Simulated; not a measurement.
**Run report: WS₂, single-point calculation**

The run: single-point calculation of WS₂ (3 atoms in the cell). Method and program: DFT LDA, scalar-relativistic, plane waves, PAW, no spin polarisation.

The structure derives from a Materials Project entry. It belongs to a series of runs on one base structure; here: mode 4 (287.2 1/cm) frozen in, largest displacement -0.300 A. Figures and captions count atoms from 1; the log counts them from 0 in places.

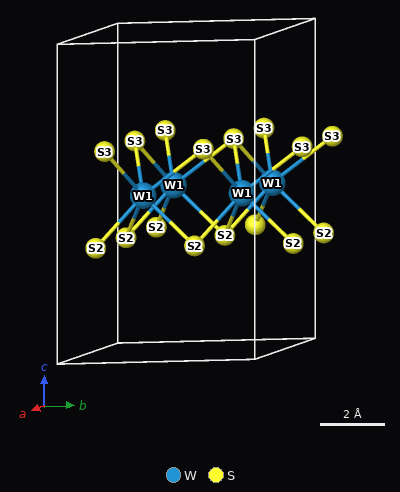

**Figure 1.** The structure as given in the input (ball-and-stick view of the 2 × 2 repeat of the cell, with the vacuum cut short, seen slightly off an axis; bonded neighbours outside the cell are drawn too; atoms are numbered from 1 in the order of the input). An atom can appear more than once, as a periodic image.

## Input
```yaml
crystal:
  lattice:
    - [3.1835163552, 0.0, 0.0]
    - [-1.5917581776, 2.7570060369, 0.0]
    - [0.0, 0.0, 16.95057789]
  atoms:
    - { symbol: W, position: [0.3333333333, 0.6666666667, 0.0] }
    - { symbol: S, position: [0.5615607133, 0.2563904353, 0.90799949] }
    - { symbol: S, position: [0.77177262, 0.4102762314, 0.09200051] }
basis:
  ecutwfc: 420
kpoints:
  mp_grid: { grid: [12, 12, 2] }
hamiltonian:
  xc: lda
scf:
  occupations: { method: gaussian, width: 0.05 }
output:
  forces: true
  stress: true
  eigenvalues: true
  write_density: true
  write_potential: true
  elf: true
  volumetric_format: npy
```

Command:
```bash
dft run input.yaml --threads 2 --pin off --max-ram 5120MiB --backend cpu --events-out ev --progress --plain --runs-dir out
```

## The program's output
```
Engine: dft, x86_64-unknown-linux-gnu
Pseudopotentials: kind: paw
Pseudopotential: W, paw, valence charge 14, recommended cutoff 420 eV (normal), W.paw
Pseudopotential: S, paw, valence charge 6, recommended cutoff 420 eV (normal), S.paw
Functional definition: SPW92
  exchange = slater_x
  correlation = pw_c
Crystal: 3 atoms, lattice volume = 148.775 Å³
Basis set: ecut = 420 eV, 2937 PW (Γ)
Bands: 17, of which v1, the nominal top of the filled ones, is band 13 counted from 1 (12 counted from 0)
Symmetry: 1 space group operations
Space group: P1 (ITA 1), of the structure as read, at distance tolerance 5.3e-5 Å
k-points: 148 of 288 (time reversal used)
Non-local potential: W, projectors of the file, l = 0: 3, l = 1: 2, l = 2: 2, l = 3: 1
Non-local potential: S, projectors of the file, l = 0: 2, l = 1: 2, l = 2: 2
PAW form: soft (Blöchl's): semilocal exchange-correlation on the pseudo side does not see the compensation charge
PAW frozen core: W, regenerated for the run's functional, and the local potential with it (the file was generated under x = pbe(κ = 0.804, μ = 0.2195149727645171), c = pbe(β = 0.06672455060314922))
PAW frozen core: S, regenerated for the run's functional, and the local potential with it (the file was generated under x = pbe(κ = 0.804, μ = 0.2195149727645171), c = pbe(β = 0.06672455060314922))
PAW one-centre angular grid: W, 590 points (default); XC on 64 Gauss nodes
PAW one-centre angular grid: S, 110 points (default); XC on 64 Gauss nodes
Initial density: superposition of atomic densities (neutral atoms: chi_scale 0, normalization atom), corrected by the library's trained network
Initial wavefunctions: pseudopotential atomic-orbital guess
Functional: x = slater, c = lda
SCF iter   1: F=—  HF=-11870.689571 eV  |F-HF|=—  |Δ(HF+E_count)|=         —  Δρ=6.00e-3  dr2=1.18e-1  ethr=1.77e-3  ⟨swp⟩=9.5  Hψ=18398  notcnv=0
preconditioner: auto → none  [insulator: Δε(μ)=1.467 eV  Ē_g=8.480 eV  σ=0.050 eV  W_gap=1.00  n_scr=10 (ndim 8)  ℏωp=12.9 eV  f_vac=0.610  D(μ)=0.00/eV (n_scr^D=0)  ε∞_Penn≈3.3]
SCF iter   2: F=—  HF=-11870.740064 eV  |F-HF|=—  |Δ(HF+E_count)|=   5.05e-2  Δρ=8.72e-3  dr2=4.21e-1  ethr=4.52e-4  ⟨swp⟩=3.5  Hψ=6549  notcnv=0  recentre
SCF iter   3: F=—  HF=-11870.673757 eV  |F-HF|=—  |Δ(HF+E_count)|=   6.63e-2  Δρ=2.45e-3  dr2=5.90e-3  ethr=4.52e-4  ⟨swp⟩=3.0  Hψ=4700  notcnv=0
SCF iter   4: F=—  HF=-11870.676272 eV  |F-HF|=—  |Δ(HF+E_count)|=   2.51e-3  Δρ=9.93e-4  dr2=1.34e-2  ethr=2.27e-5  ⟨swp⟩=2.6  Hψ=4606  notcnv=0
SCF iter   5: F=—  HF=-11870.674827 eV  |F-HF|=—  |Δ(HF+E_count)|=   1.44e-3  Δρ=2.50e-4  dr2=4.76e-4  ethr=2.27e-5  ⟨swp⟩=2.0  Hψ=3102  notcnv=0
SCF iter   6: F=—  HF=-11870.674786 eV  |F-HF|=—  |Δ(HF+E_count)|=   4.09e-5  Δρ=7.62e-5  dr2=8.44e-6  ethr=1.83e-6  ⟨swp⟩=2.1  Hψ=3398  notcnv=0
SCF iter   7: F=—  HF=-11870.674733 eV  |F-HF|=—  |Δ(HF+E_count)|=   5.29e-5  Δρ=2.15e-5  dr2=4.36e-7  ethr=3.25e-8  ⟨swp⟩=2.9  Hψ=5157  notcnv=0
SCF iter   8: F=-11870.674733 eV  HF=-11870.674733 eV  |F-HF|=5.07e-9  |Δ(HF+E_count)|=   1.93e-7  Δρ=5.32e-6  dr2=3.22e-8  ethr=3.85e-10  ⟨swp⟩=15.1  Hψ=24649  notcnv=0
SCF 1 converged in 8 iterations: F = -11870.674733 eV  dr2 = 3.22e-8
  greatest PAW one-centre occupation: 1.000 electrons in one spin orbital (limit 2), on the W atom at site 0 (counted from 0), in its partial waves of l = 0
WARN: The output density's exchange-correlation potential varies sharply where the density is thin. Do not read a vacuum level from v_tot or v_xc, or from such a field of the output density. On a cell that repeats whose density bears no net charge and no dipole along the vacuum's axis use v_es (v_loc + v_h of the components); under efield.dipole_correction with no amplitude use v_es + v_field, which holds any external_charges[].barrier, or the levels of the report's work_function block, which leave it out; under a non-zero efield.amplitude the vacuum is tilted and has no level; on a cell that repeats and bears such a dipole with no correction it is tilted too, and efield.dipole_correction with no amplitude gives each side of its ramp a level where efield: is served; in a cell that repeats whose density bears a net charge (total_charge, or a fill off its count) it is curved and has none; of a slab under crystal.periodic whose density bears no net charge use v_es, which has a level on each side, short of where the two are joined; of another it falls or rises all the way out and has none; of a slab beside external_charges read slab_vacuum_level instead, which it has where they leave it neutral. The grid or the basis barely resolves most such structure, and the values can differ between equally converged runs; as a rule a tighter scf.convergence.dr2_threshold does not remove it. Where the density itself ripples (under the LDA too) a higher basis.ecutwfc lessens it. The files hold the spikes' plane waves up to the density's cutoff. Files: v_tot_of_output_density and the like, and their columns of v_z.tsv (output.write_potential); v_xc_of_output_density and the like, and their columns of v_comp_z.tsv (output.write_potential_components). Measured: with its Gaussian average of σ = 0.25 Å subtracted twice, the exchange-correlation potential is over 0.1 eV at 36 of the grid points where the equally averaged density (valence and model cores) is under 1e-3 e/Å³, and 0.150 eV at the most among them, at an averaged density of 3.5e-6 e/Å³. The input density's (outcome.potential() and, of a run that writes arrays, v_tot and v_xc) is over 0.1 eV, so measured, at 35 points of its own thin density, 0.148 eV at the most. See output.write_potential in the manual, Limitations
SCF converged after 8 iterations
Free energy (F): -11870.674733 eV
Harris-Foulkes:  -11870.674733 eV  (|F-HF|=5.07e-9)
Internal energy: -11870.674733 eV  (E = F + TS)
E sigma→0 (E₀):  -11870.674733 eV
Fermi energy:    0.980162 eV
--- Per-component energies (eV) ---
  E_band       = -472.261444
  E_kinetic    = 668.849299
  E_local      = -12427.136694  (includes V_loc(G=0)·N_el)
  E_nonlocal   = 65.675997
  E_hartree    = 5888.851320
  E_xc         = -458.555512
  E_vxc        = -415.664884  (∫ρ·V_xc dr)
  E_paw        = -9447.563559  (= ΣΔE_a)
  E_vpaw       = -141.687473  (= ΣTr[D̂ρ^β])
  E_aug_tail   = -0.000056  (compensation charges beyond the density's cutoff)
  E_ewald      = 3838.614924
  E_core_change = 0.589548  (= ΣΔE_core)
  E_smearing   = -0.000000  (= −TS)
  E_closure    = -0.000000  (closes the sum)
  Σ components = -11870.674733   (vs F -11870.674733, Δ=0.00e0)
--- Forces (eV/Å), atoms counted from 1 ---
  atom   1  W      1.41869254     0.00200833    -0.35971729
  atom   2  S      1.31195649     2.01824514    -0.53816344
  atom   3  S     -2.73062587    -2.02023976     0.89786721
  max |Σ_I F_I| component: 2.32e-5 eV/Å
--- Stress (GPa, compression-positive) ---
       -1.095195       0.100043      -6.789137
        0.100043      -1.158962      -6.782254
       -6.789136      -6.782253       2.411118
  P = ⅓ Tr σ = 0.0523 GPa (0.523 kbar)
--- Band table (eV; the first three rows and the last of 148) ---
  k-point 0: bands = ["-73.8434", "-38.1659", "-38.0012", "-37.9796", "-14.6885", "-12.9985", "-6.2904", "-3.2833", "-2.9746", "-1.9613", "-1.7227", "-1.3991", "0.2245", "2.1291", "2.3472", "3.3783", "3.6559"]
  k-point 1: bands = ["-73.8434", "-38.1659", "-38.0012", "-37.9796", "-14.6885", "-12.9985", "-6.2904", "-3.2833", "-2.9746", "-1.9613", "-1.7227", "-1.3991", "0.2245", "2.1291", "2.3472", "3.3783", "3.6559"]
  k-point 2: bands = ["-73.8423", "-38.1621", "-38.0171", "-37.9919", "-14.5739", "-12.9582", "-6.1528", "-3.4400", "-3.0529", "-2.2336", "-1.8589", "-1.3057", "0.1628", "2.0044", "2.4157", "3.3699", "3.5447"]
  k-point 147: bands = ["-73.8264", "-38.3204", "-38.1109", "-38.0707", "-12.5323", "-12.3163", "-6.4799", "-5.0692", "-4.6073", "-3.2263", "-2.2150", "-0.9979", "-0.6105", "2.6638", "3.0163", "3.9508", "4.0454"]
```

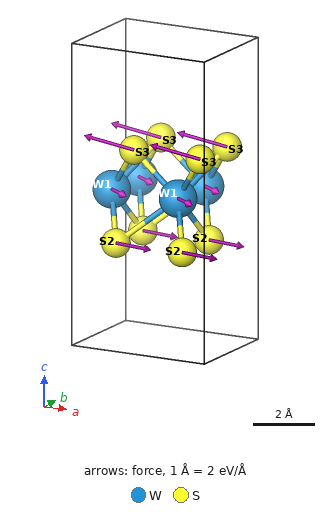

**Figure 2.** Forces on the atoms as pink arrows (ball-and-stick view of the 2 × 2 repeat of the cell, with the vacuum cut short, seen slightly off an axis; atoms are numbered from 1 in the order of the input). The largest act on S3 (3.51 eV/Å); S2 (2.47 eV/Å); W1 (1.46 eV/Å). The geometry is not a stationary point of this energy.

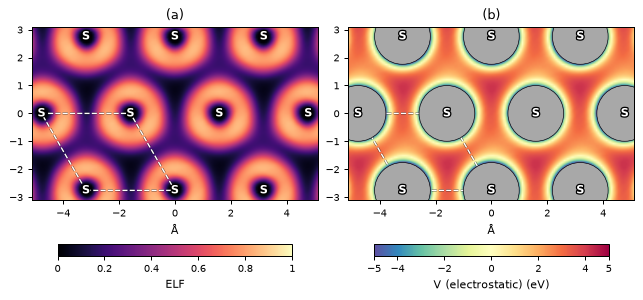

**Figure 3.** (a) electron localisation function; (b) electrostatic potential energy of an electron on the (001) plane of the conventional cell. Grey discs, where drawn, cover atomic cores. Atoms in the plane: S. Outside the cores the potential energy rises away from the atoms and is highest about 1.8 Å from the nearest atoms; outside the discs it spans about 9 eV, and its zero is arbitrary. The fields are those of the smooth PAW valence density.

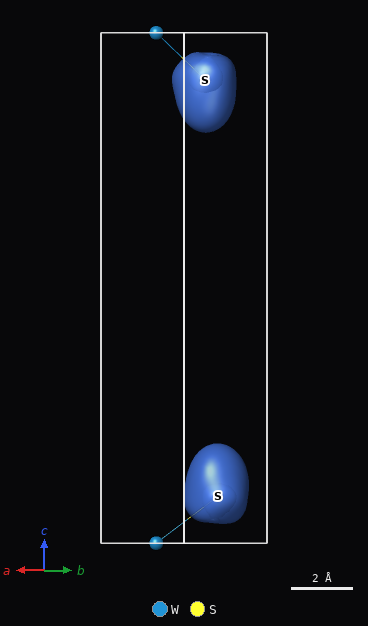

**Figure 4.** Isosurface of the ELF at 0.7 (blue), seen along [110]. Only the valence region is drawn (cores and ρ < 0.01 e/Å³ removed). Sticks mark near contacts. The outline is the cell set on symmetry axes. Values along the shortest contacts: W–S (2.20 Å): the ELF is about 0.50 at the midpoint. W–S (2.26 Å): the ELF is about 0.50 at the midpoint.

## Summary

```tsv
quantity	value
outcome	converged
space group (tolerance 0.01 Å)	P1 (1)
electrons treated	26
free energy	−11870.6747 eV
Fermi energy	0.980 eV
gap on the k-point mesh	1.51 eV
pressure	0.05 GPa
largest force (length of the vector)	3.513 eV/Å
hardware	2 threads of AMD EPYC (Zen 3), 32 GiB of memory available, shared host
wall time	16 s (CPU time 31 s)
peak memory	0.64 GiB
```

## Remarks

Warnings of the run: the exchange-correlation potential is rough where the density is thin. Spin–orbit coupling is left out, which matters for W.
